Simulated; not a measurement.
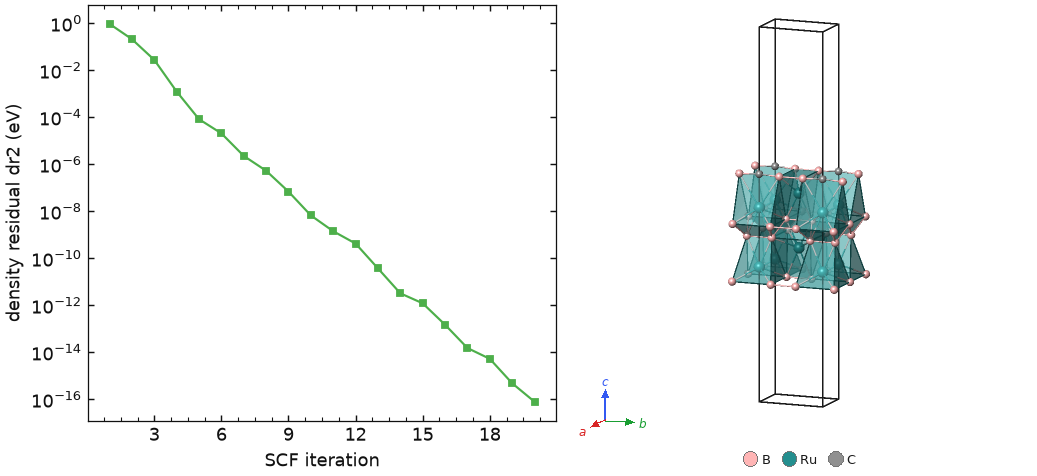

Beside the plot: the structure.

The plot shows the SCF iterations of a calculation: density residual dr2. The starting density is a sum of atomic densities corrected by a trained network.

B₈Ru₄C (slab, 13 atoms in the cell), run with an electronic-structure code.

```
crystal:
  lattice:
    - [2.8769939772, 0.0, 0.0]
    - [0.0, 4.6521006506, 0.0]
    - [0.0, 0.0, 25.9976482952]
  atoms:
    - { symbol: B, position: [0.5, 0.6957777948, 0.3269526498] }
    - { symbol: B, position: [0.5, 0.3042222052, 0.3269526498] }
    - { symbol: Ru, position: [0.0, 0.0, 0.3599509094] }
    - { symbol: Ru, position: [0.5, 0.5, 0.4072901603] }
    - { symbol: B, position: [0.0, 0.1957777948, 0.4402884199] }
    - { symbol: B, position: [0.0, 0.8042222052, 0.4402884199] }
    - { symbol: B, position: [0.5, 0.7038137761, 0.4810193177] }
    - { symbol: B, position: [0.5, 0.2961336699, 0.4810137343] }
    - { symbol: Ru, position: [0.0, 2.6699e-06, 0.518186169] }
    - { symbol: Ru, position: [0.5, 0.4999401815, 0.5531936423] }
    - { symbol: B, position: [0.0, 0.3133846061, 0.6046516867] }
    - { symbol: B, position: [0.0, 0.6855730095, 0.6047278426] }
    - { symbol: C, position: [0.0, -0.0005275689, 0.6072781472] }
basis:
  ecutwfc: 420
kpoints:
  mp_grid: { grid: [10, 6, 1] }
hamiltonian:
  xc: pbe
scf:
  occupations: { method: gaussian, width: 0.1 }
  convergence: { dr2_threshold: 1.0e-16 }
  max_iter: 80
output:
  forces: true
  eigenvalues: true
efield:
  axis: 3
  dipole_correction: true
  ramp_width: 0.04
```

Command:
```bash
dft run input.yaml --threads 1 --pin off --max-ram 2560MiB --backend cpu --events-out ev --progress --plain --runs-dir out
```

How did this run end?

Converged, in 20 iterations. The residual falls at every step.

What is the residual at the start and at the end?

It starts near 0.9 and ends near 8 × 10⁻¹⁷ eV.

Is anything amiss with this input?

The input holds an odd setting (a threshold meant to be out of reach), but it does no harm here.

Cost: the run behind this (13 atoms in its input) took 45 s (wall time) on one thread of Intel Xeon 6975P-C (Granite Rapids), with a peak memory of 0.7 GiB. The host was shared, so the time is rough. The program was a development build.
